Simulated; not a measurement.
**GaP₂H+ (doublet): correlated methods under varied settings**

Aim: run GaP₂H+ (doublet) at one geometry under a spread of methods and options, and see what each costs and gives.

The runs use an electronic-structure code, Gaussian basis; the settings change from run to run.

34 further runs of the same task are left out: 5 for a known fault of the program, 19 that didn't finish, 10 set aside as unsound or not needed.

## 1. What is computed

The geometry is a PBE0/def2-TZVP stationary point (not a proven minimum) of the parent state, kept for this charge and spin. No spin-orbit coupling is included. The filled d shell of Ga may be among the frozen orbitals whatever the setting's name suggests; the logs give the count.

4 atoms, charge 1, spin multiplicity 2.

Atoms are counted from 1 here; the program's logs count them from 0.

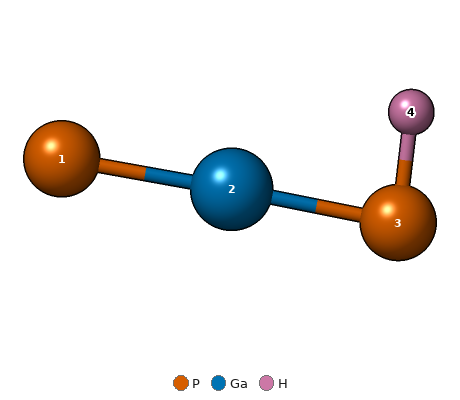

The geometry (phosphorus orange, gallium blue, hydrogen pink); atoms are numbered from 1 in the order of the file.

## 2. MP2 on UHF/6-31G

The input, in.yaml:

```yaml
crystal:
  periodic: [false, false, false]
  atoms:
    - {symbol: P, position_ang: [-0.000018, -0.308452, 2.734017]}
    - {symbol: Ga, position_ang: [0.000037, -0.331123, 0.518198]}
    - {symbol: P, position_ang: [-0.000017, -0.395718, -1.660508]}
    - {symbol: H, position_ang: [-0.000002, 1.035293, -1.591708]}
basis:
  gaussian: {orbitals: 6-31G, fitting: {mean_field: def2-universal-jkfit}}
total_charge: 1
magnetization: {spin_polarized: true, initial_magnetization: 1}
correlation: {method: mp2, electrons: outside_noble_gas}
```

The run is started by

```
$ dft run in.yaml --threads 1 --pin off --events-out ev --progress --plain --max-ram 2393MiB
```

Log:

```text
Functional definition: HF
  name "HF"
  cite "Fock, Z. Phys. 61, 126 (1930) doi:10.1007/BF01340294"
  parent pbe
  exchange = exact_x
  correlation = 0
540 factors; integrals over basis functions are off by at most 8.9e-2 eV
mean field evaluation 1: about -70869.2827 eV, gradient 1.7e1 eV
mean field evaluation 2: about -70866.2392 eV, gradient 2.5e1 eV
mean field evaluation 4: about -70872.5845 eV, gradient 2.4e0 eV
mean field evaluation 8: about -70872.4914 eV, gradient 4.0e-1 eV
mean field evaluation 16: about -70869.1120 eV, gradient 1.3e1 eV
mean field evaluation 32: about -70871.9046 eV, gradient 3.9e-1 eV
mean field evaluation 64: about -70872.6469 eV, gradient 2.7e0 eV
mean field evaluation 96: about -70866.2425 eV, gradient 2.5e1 eV
mean field -70874.86150530 eV, -2604.6031196131 hartree, gradient 1.5e-6 eV, S^2 1.758379; 11 other end points of the search recorded, 0 dependent functions left out
24 core orbitals not correlated: weight in the atoms' cores, before any rotation towards them, 0.986 or more for the frozen orbitals, at most 0.008 for the correlated occupied ones
reference -70874.86150530 eV, -2604.6031196131 hartree; 7, 6 occupied and 26, 27 virtual orbitals, 540 factors
second order -2.51357155 eV of doubles, -0.00000000 eV of singles
Total energy: -70877.37507685 eV, -2604.6954916639 hartree
```

Run time: 10 s. Hardware: 1 thread of Arm Neoverse V1, shared host.

From the report: ⟨S²⟩ of the determinant 1.758 (pure doublet: 0.75). The determinant is far from a pure spin state, so its energy mixes those of several spin states (harmless only where they are near-degenerate, as at dissociation).

## 3. HF/cc-pVDZ

Changes to in.yaml since step 2:

```diff
@@ -8,5 +8,7 @@
 basis:
-  gaussian: {orbitals: 6-31G, fitting: {mean_field: def2-universal-jkfit}}
+  gaussian: {orbitals: cc-pVDZ}
 total_charge: 1
 magnetization: {spin_polarized: true, initial_magnetization: 1}
-correlation: {method: mp2, electrons: outside_noble_gas}
+hamiltonian: {xc: hf}
+scf: {lower_state_search: off}
+output: {orbitals: {seedname: orbitals}}
```

Same command.

Log:

```text
Functional definition: HF
  name "HF"
  cite "Fock, Z. Phys. 61, 126 (1930) doi:10.1007/BF01340294"
  parent pbe
  exchange = exact_x
  correlation = 0
these checks for a lower state are left out or cut short: stability, starts, cluster_reference, orbital_swaps, neighbouring_geometries, increment
753 factors; integrals over basis functions are off by at most 1.3e-3 eV
mean field evaluation 1: about -70879.5441 eV, gradient 1.8e1 eV
mean field evaluation 2: about -70879.5670 eV, gradient 1.8e1 eV
mean field evaluation 4: about -70883.0530 eV, gradient 3.1e0 eV
mean field evaluation 8: about -70883.2470 eV, gradient 6.0e-1 eV
mean field evaluation 16: about -70885.7948 eV, gradient 8.8e-4 eV
mean field -70885.79476094 eV, -2605.0049093473 hartree, gradient 5.2e-6 eV, S^2 1.764224; 0 other end points of the search recorded, 0 dependent functions left out
reference -70885.79476094 eV, -2605.0049093473 hartree; 31, 30 occupied and 37, 38 virtual orbitals, 753 factors
Total energy: -70885.79476094 eV, -2605.0049093473 hartree
Checks for a lower state left out: stability, starts, cluster_reference, orbital_swaps, neighbouring_geometries, increment
```

It took 1.4 s on 1 thread of Arm Neoverse V1, shared host.

From the report: ⟨S²⟩ of the determinant 1.764 (pure doublet: 0.75). The determinant is far from a pure spin state, so its energy mixes those of several spin states (harmless only where they are near-degenerate, as at dissociation).

## 4. CASSCF(5,5)/6-31G

Changes to in.yaml since step 3:

```diff
@@ -8,7 +8,5 @@
 basis:
-  gaussian: {orbitals: cc-pVDZ}
+  gaussian: {orbitals: 6-31G}
 total_charge: 1
-magnetization: {spin_polarized: true, initial_magnetization: 1}
-hamiltonian: {xc: hf}
-scf: {lower_state_search: off}
-output: {orbitals: {seedname: orbitals}}
+magnetization: {spin_polarized: false, initial_magnetization: 1}
+correlation: {active_space: {window: {electrons: 5, orbitals: 5}}}
```

Launched as before.

Log:

```text
Functional definition: HF
  name "HF"
  cite "Fock, Z. Phys. 61, 126 (1930) doi:10.1007/BF01340294"
  parent pbe
  exchange = exact_x
  correlation = 0
562 factors; integrals over basis functions are off by at most 2.5e-4 eV
mean field evaluation 1: about -70869.1762 eV, gradient 2.3e1 eV
mean field evaluation 2: about -70869.2482 eV, gradient 2.3e1 eV
mean field evaluation 4: about -70871.7636 eV, gradient 9.8e0 eV
mean field evaluation 8: about -70872.4513 eV, gradient 1.2e0 eV
mean field evaluation 16: about -70872.4897 eV, gradient 4.1e-4 eV
mean field evaluation 32: about -70872.4285 eV, gradient 5.4e-1 eV
mean field evaluation 64: about -70873.0766 eV, gradient 5.1e-5 eV
mean field evaluation 96: about -70873.0766 eV, gradient 7.0e-3 eV
mean field evaluation 128: about -70869.3168 eV, gradient 5.1e0 eV
mean field evaluation 160: about -70873.0766 eV, gradient 9.1e-3 eV
mean field evaluation 192: about -70873.0770 eV, gradient 6.6e-2 eV
mean field evaluation 224: about -70873.0758 eV, gradient 1.8e-1 eV
mean field evaluation 256: about -70873.0745 eV, gradient 3.9e-1 eV
mean field -70873.07662965 eV, -2604.5375266428 hartree, gradient 2.5e-6 eV, S^2 0.750000; 13 other end points of the search recorded, 0 dependent functions left out
reference -70873.07662965 eV, -2604.5375266428 hartree; 31, 30 occupied and 26, 27 virtual orbitals, 562 factors
state -70875.27902518 eV, -2604.6184631859 hartree
2 active orbitals were swapped for others, from the solution at -70875.09079619 eV, -2604.6115458980 hartree to that at -70875.27902518 eV, -2604.6184631859 hartree; typed "places" are swapped only where nearly empty or full, and so, without "given_window_search", are "orbital_numbers", "shells" and a window whose orbitals a file names under [Active]
Total energy: -70875.27902518 eV, -2604.6184631859 hartree
```

It took 19 s on 1 thread of Arm Neoverse V1, shared host.

From the report: 100 determinants; active occupations 1.97, 1.23, 1.00, 0.77, 0.03.

## 5. MP2 on UHF/cc-pVDZ

Changes to in.yaml since step 4:

```diff
@@ -8,5 +8,7 @@
 basis:
-  gaussian: {orbitals: 6-31G}
+  gaussian: {orbitals: cc-pVDZ, fitting: {mean_field: def2-universal-jkfit}}
 total_charge: 1
-magnetization: {spin_polarized: false, initial_magnetization: 1}
-correlation: {active_space: {window: {electrons: 5, orbitals: 5}}}
+magnetization: {spin_polarized: true, initial_magnetization: 1}
+correlation: {method: mp2, electrons: outside_noble_gas}
+accuracy: high
+output: {forces: true}
```

The command is unchanged.

Log:

```text
Functional definition: HF
  name "HF"
  cite "Fock, Z. Phys. 61, 126 (1930) doi:10.1007/BF01340294"
  parent pbe
  exchange = exact_x
  correlation = 0
540 factors; integrals over basis functions are off by at most 3.9e-1 eV
mean field evaluation 1: about -70879.5531 eV, gradient 1.8e1 eV
mean field evaluation 2: about -70875.9534 eV, gradient 2.8e1 eV
mean field evaluation 4: about -70883.3260 eV, gradient 2.4e0 eV
mean field evaluation 8: about -70883.2510 eV, gradient 3.4e-1 eV
mean field evaluation 16: about -70879.5052 eV, gradient 1.3e1 eV
mean field evaluation 32: about -70882.4595 eV, gradient 7.6e-1 eV
mean field evaluation 64: about -70885.2903 eV, gradient 3.8e-2 eV
mean field evaluation 96: about -70885.2904 eV, gradient 1.2e-2 eV
mean field evaluation 128: about -70883.2550 eV, gradient 5.8e-6 eV
mean field -70885.79166423 eV, -2605.0047955451 hartree, gradient 7.1e-8 eV, S^2 1.764221; 11 other end points of the search recorded, 0 dependent functions left out
24 core orbitals not correlated: weight in the atoms' cores, before any rotation towards them, 0.994 or more for the frozen orbitals, at most 0.003 for the correlated occupied ones
reference -70885.79166423 eV, -2605.0047955451 hartree; 7, 6 occupied and 37, 38 virtual orbitals, 540 factors
second order -5.57816857 eV of doubles, -0.00000000 eV of singles
the calculation of the forces begins
Total energy: -70891.36983280 eV, -2605.2097894592 hartree
Atom 0 at    -0.000018    -0.308452     2.734017 Å, force    -0.000010     0.006534     1.416134 eV/Å
Atom 1 at     0.000037    -0.331123     0.518198 Å, force     0.000031     0.017224     0.488148 eV/Å
Atom 2 at    -0.000017    -0.395718    -1.660508 Å, force    -0.000022    -0.145378    -1.848025 eV/Å
Atom 3 at    -0.000002     1.035293    -1.591708 Å, force     0.000001     0.121620    -0.056257 eV/Å
Dipole moment:     0.000018     0.111527    -0.008523 e Å
```

Wall time 16 s (1 thread of Arm Neoverse V1, shared host).

From the report: ⟨S²⟩ of the determinant 1.764 (pure doublet: 0.75). The determinant is far from a pure spin state, so its energy mixes those of several spin states (harmless only where they are near-degenerate, as at dissociation).

## 6. BCCD(T) on ROHF/STO-3G

The input, in.yaml:

```yaml
crystal:
  periodic: [false, false, false]
  atoms:
    - {symbol: P, position_ang: [-0.000018, -0.308452, 2.734017]}
    - {symbol: Ga, position_ang: [0.000037, -0.331123, 0.518198]}
    - {symbol: P, position_ang: [-0.000017, -0.395718, -1.660508]}
    - {symbol: H, position_ang: [-0.000002, 1.035293, -1.591708]}
basis:
  gaussian: {orbitals: STO-3G}
total_charge: 1
magnetization: {spin_polarized: false, initial_magnetization: 1}
hamiltonian: {pseudopotentials: {relativity: none}}
correlation: {method: bccd_t, electrons: valence}
scf: {omitted_lower_state_checks: [cluster_reference]}
output: {forces: true}
```

Launched as before.

Log:

```text
Functional definition: HF
  name "HF"
  cite "Fock, Z. Phys. 61, 126 (1930) doi:10.1007/BF01340294"
  parent pbe
  exchange = exact_x
  correlation = 0
these checks for a lower state are left out or cut short: cluster_reference
382 factors; integrals over basis functions are off by at most 2.9e-5 eV
mean field evaluation 1: about -70067.8212 eV, gradient 1.9e1 eV
mean field evaluation 2: about -70067.8390 eV, gradient 1.9e1 eV
mean field evaluation 4: about -70070.1700 eV, gradient 3.9e0 eV
mean field evaluation 8: about -70070.4956 eV, gradient 3.1e-1 eV
mean field evaluation 16: about -70070.4946 eV, gradient 2.4e-1 eV
mean field evaluation 32: about -70067.8437 eV, gradient 1.4e1 eV
mean field evaluation 64: about -70073.5165 eV, gradient 2.9e-2 eV
mean field evaluation 96: about -70070.1392 eV, gradient 9.8e0 eV
mean field evaluation 128: about -70073.5105 eV, gradient 1.2e-1 eV
mean field -70073.52346185 eV, -2575.1544896829 hartree, gradient 6.2e-8 eV, S^2 0.750000; 15 other end points of the search recorded, 0 dependent functions left out
19 core orbitals not correlated: weight in the atoms' cores, before any rotation towards them, 0.999 or more for the frozen orbitals, at most 0.001 for the correlated occupied ones
reference -70073.52346185 eV, -2575.1544896829 hartree; 12, 11 occupied and 6, 7 virtual orbitals, 382 factors
second order -3.72522293 eV of doubles, -0.00170232 eV of singles
cycle   1  -4.21964068 eV  change   -4.9e-1 eV  update   1.7e-1
cycle   2  -4.68792897 eV  change   -4.7e-1 eV  update   8.0e-2
cycle   3  -4.84927143 eV  change   -1.6e-1 eV  update   5.5e-2
cycle   4  -4.75845336 eV  change    9.1e-2 eV  update   2.7e-2
cycle   5  -4.79192648 eV  change   -3.3e-2 eV  update   1.5e-2
cycle   6  -4.81015980 eV  change   -1.8e-2 eV  update   1.0e-2
cycle   7  -4.80117051 eV  change    9.0e-3 eV  update   6.3e-3
cycle   8  -4.79739447 eV  change    3.8e-3 eV  update   3.9e-3
cycle   9  -4.80111084 eV  change   -3.7e-3 eV  update   2.4e-3
cycle  10  -4.79907562 eV  change    2.0e-3 eV  update   1.9e-3
cycle  11  -4.79938291 eV  change   -3.1e-4 eV  update   1.7e-3
cycle  12  -4.80056443 eV  change   -1.2e-3 eV  update   1.6e-3
cycle  13  -4.80317464 eV  change   -2.6e-3 eV  update   1.6e-3
cycle  14  -4.80753905 eV  change   -4.4e-3 eV  update   1.4e-3
cycle  15  -4.80918270 eV  change   -1.6e-3 eV  update   1.3e-3
cycle  16  -4.81049953 eV  change   -1.3e-3 eV  update   1.2e-3
cycle  17  -4.81203634 eV  change   -1.5e-3 eV  update   1.1e-3
cycle  18  -4.81371644 eV  change   -1.7e-3 eV  update   9.9e-4
cycle  19  -4.81596291 eV  change   -2.2e-3 eV  update   8.6e-4
cycle  20  -4.81729909 eV  change   -1.3e-3 eV  update   6.7e-4
cycle  21  -4.81776145 eV  change   -4.6e-4 eV  update   5.2e-4
cycle  22  -4.81826851 eV  change   -5.1e-4 eV  update   3.8e-4
cycle  23  -4.81836343 eV  change   -9.5e-5 eV  update   2.5e-4
cycle  24  -4.81832890 eV  change    3.5e-5 eV  update   1.7e-4
cycle  25  -4.81836865 eV  change   -4.0e-5 eV  update   1.2e-4
cycle  26  -4.81836541 eV  change    3.2e-6 eV  update   9.7e-5
cycle  27  -4.81836552 eV  change   -1.1e-7 eV  update   8.1e-5
cycle  28  -4.81840713 eV  change   -4.2e-5 eV  update   7.2e-5
cycle  29  -4.81842021 eV  change   -1.3e-5 eV  update   6.4e-5
cycle  30  -4.81841479 eV  change    5.4e-6 eV  update   5.6e-5
cycle  31  -4.81842711 eV  change   -1.2e-5 eV  update   5.1e-5
cycle  32  -4.81841914 eV  change    8.0e-6 eV  update   4.8e-5
cycle  33  -4.81843403 eV  change   -1.5e-5 eV  update   4.6e-5
cycle  34  -4.81845441 eV  change   -2.0e-5 eV  update   4.4e-5
cycle  35  -4.81846662 eV  change   -1.2e-5 eV  update   4.2e-5
cycle  36  -4.81848739 eV  change   -2.1e-5 eV  update   4.1e-5
cycle  37  -4.81850204 eV  change   -1.5e-5 eV  update   3.9e-5
cycle  38  -4.81851306 eV  change   -1.1e-5 eV  update   3.7e-5
cycle  39  -4.81853307 eV  change   -2.0e-5 eV  update   3.5e-5
cycle  40  -4.81855513 eV  change   -2.2e-5 eV  update   3.4e-5
cycle  41  -4.81856111 eV  change   -6.0e-6 eV  update   3.2e-5
cycle  42  -4.81857754 eV  change   -1.6e-5 eV  update   3.1e-5
cycle  43  -4.81858575 eV  change   -8.2e-6 eV  update   3.0e-5
cycle  44  -4.81860631 eV  change   -2.1e-5 eV  update   2.8e-5
cycle  45  -4.81862342 eV  change   -1.7e-5 eV  update   2.7e-5
cycle  46  -4.81863345 eV  change   -1.0e-5 eV  update   2.6e-5
cycle  47  -4.81863848 eV  change   -5.0e-6 eV  update   2.4e-5
cycle  48  -4.81864121 eV  change   -2.7e-6 eV  update   2.4e-5
cycle  49  -4.81863904 eV  change    2.2e-6 eV  update   2.3e-5
cycle  50  -4.81864302 eV  change   -4.0e-6 eV  update   2.3e-5
cycle  51  -4.81864818 eV  change   -5.2e-6 eV  update   2.2e-5
cycle  52  -4.81864923 eV  change   -1.1e-6 eV  update   2.1e-5
cycle  53  -4.81866013 eV  change   -1.1e-5 eV  update   2.0e-5
cycle  54  -4.81865798 eV  change    2.1e-6 eV  update   1.7e-5
cycle  55  -4.81865967 eV  change   -1.7e-6 eV  update   1.5e-5
cycle  56  -4.81866131 eV  change   -1.6e-6 eV  update   1.3e-5
cycle  57  -4.81866006 eV  change    1.3e-6 eV  update   1.1e-5
cycle  58  -4.81865751 eV  change    2.6e-6 eV  update   1.0e-5
cycle  59  -4.81865509 eV  change    2.4e-6 eV  update   8.2e-6
cycle  60  -4.81864687 eV  change    8.2e-6 eV  update   6.2e-6
cycle  61  -4.81864340 eV  change    3.5e-6 eV  update   4.8e-6
cycle  62  -4.81864267 eV  change    7.3e-7 eV  update   4.0e-6
cycle  63  -4.81863996 eV  change    2.7e-6 eV  update   3.6e-6
cycle  64  -4.81863928 eV  change    6.8e-7 eV  update   3.3e-6
cycle  65  -4.81863885 eV  change    4.3e-7 eV  update   3.1e-6
cycle  66  -4.81863934 eV  change   -4.9e-7 eV  update   2.9e-6
cycle  67  -4.81863855 eV  change    7.9e-7 eV  update   2.7e-6
cycle  68  -4.81863721 eV  change    1.3e-6 eV  update   2.5e-6
cycle  69  -4.81863574 eV  change    1.5e-6 eV  update   2.3e-6
cycle   1  -4.81863372 eV  update   2.0e-6
cycle   2  -4.81863377 eV  change   -5.2e-8 eV  update   1.9e-6
cycle   3  -4.81863321 eV  change    5.6e-7 eV  update   1.8e-6
cycle   4  -4.81863264 eV  change    5.7e-7 eV  update   1.7e-6
cycle   5  -4.81863253 eV  change    1.2e-7 eV  update   1.7e-6
cycle   6  -4.81863170 eV  change    8.3e-7 eV  update   1.6e-6
cycle   7  -4.81863059 eV  change    1.1e-6 eV  update   1.5e-6
cycle   8  -4.81862961 eV  change    9.7e-7 eV  update   1.3e-6
cycle   9  -4.81862814 eV  change    1.5e-6 eV  update   1.2e-6
cycle  10  -4.81862652 eV  change    1.6e-6 eV  update   9.7e-7
cycle  11  -4.81862540 eV  change    1.1e-6 eV  update   7.7e-7
cycle  12  -4.81862490 eV  change    4.9e-7 eV  update   6.6e-7
cycle  13  -4.81862478 eV  change    1.2e-7 eV  update   6.0e-7
cycle  14  -4.81862463 eV  change    1.6e-7 eV  update   5.6e-7
cycle  15  -4.81862452 eV  change    1.1e-7 eV  update   5.3e-7
cycle  16  -4.81862436 eV  change    1.5e-7 eV  update   5.1e-7
cycle  17  -4.81862416 eV  change    2.1e-7 eV  update   4.9e-7
cycle  18  -4.81862407 eV  change    8.3e-8 eV  update   4.8e-7
cycle  19  -4.81862398 eV  change    9.8e-8 eV  update   4.7e-7
cycle  20  -4.81862391 eV  change    6.5e-8 eV  update   4.6e-7
cycle  21  -4.81862387 eV  change    4.2e-8 eV  update   4.5e-7
cycle  22  -4.81862375 eV  change    1.2e-7 eV  update   4.4e-7
cycle  23  -4.81862366 eV  change    8.7e-8 eV  update   4.3e-7
cycle  24  -4.81862356 eV  change    1.0e-7 eV  update   4.1e-7
cycle  25  -4.81862341 eV  change    1.5e-7 eV  update   3.9e-7
cycle  26  -4.81862340 eV  change    6.1e-9 eV  update   3.6e-7
cycle  27  -4.81862340 eV  change   6.8e-10 eV  update   3.3e-7
cycle  28  -4.81862335 eV  change    5.2e-8 eV  update   2.9e-7
cycle  29  -4.81862340 eV  change   -5.2e-8 eV  update   2.5e-7
cycle  30  -4.81862341 eV  change   -1.4e-8 eV  update   2.1e-7
cycle  31  -4.81862342 eV  change   -8.9e-9 eV  update   1.8e-7
cycle  32  -4.81862352 eV  change   -1.0e-7 eV  update   1.6e-7
cycle  33  -4.81862359 eV  change   -6.4e-8 eV  update   1.4e-7
cycle  34  -4.81862364 eV  change   -5.4e-8 eV  update   1.3e-7
cycle  35  -4.81862373 eV  change   -8.7e-8 eV  update   1.1e-7
cycle  36  -4.81862376 eV  change   -3.5e-8 eV  update   1.0e-7
cycle  37  -4.81862382 eV  change   -5.6e-8 eV  update   8.6e-8
cycle  38  -4.81862388 eV  change   -6.0e-8 eV  update   7.5e-8
cycle  39  -4.81862392 eV  change   -3.8e-8 eV  update   6.4e-8
cycle  40  -4.81862395 eV  change   -2.8e-8 eV  update   5.7e-8
cycle  41  -4.81862398 eV  change   -3.4e-8 eV  update   5.1e-8
cycle  42  -4.81862399 eV  change   -7.1e-9 eV  update   4.5e-8
cycle  43  -4.81862400 eV  change   -1.4e-8 eV  update   4.0e-8
cycle  44  -4.81862403 eV  change   -2.5e-8 eV  update   3.5e-8
cycle  45  -4.81862404 eV  change   -1.1e-8 eV  update   2.9e-8
cycle  46  -4.81862407 eV  change   -2.9e-8 eV  update   2.4e-8
cycle  47  -4.81862408 eV  change   -1.1e-8 eV  update   1.8e-8
cycle  48  -4.81862409 eV  change   -7.9e-9 eV  update   1.5e-8
cycle  49  -4.81862409 eV  change   -1.8e-9 eV  update   1.3e-8
cycle  50  -4.81862409 eV  change   -4.2e-9 eV  update   1.1e-8
perturbative correction -0.36966932 eV, -0.0135850969 hartree
the calculation of the forces begins
Total energy: -70078.71175526 eV, -2575.3451559490 hartree
Atom 0 at    -0.000018    -0.308452     2.734017 Å, force     0.000056    -0.041952    -1.601657 eV/Å
Atom 1 at     0.000037    -0.331123     0.518198 Å, force    -0.000027    -0.251318     3.535946 eV/Å
Atom 2 at    -0.000017    -0.395718    -1.660508 Å, force    -0.000018     0.190954    -1.365808 eV/Å
Atom 3 at    -0.000002     1.035293    -1.591708 Å, force    -0.000011     0.102316    -0.568481 eV/Å
Dipole moment:    -0.000023     0.103878     0.120157 e Å
Checks for a lower state left out: cluster_reference
```

Run time: 13 s. Hardware: 1 thread of Arm Neoverse V1, shared host.

From the report: correlation -5.1883 eV; largest double amplitude 0.21.

(Part 1 of 2 ends here.)
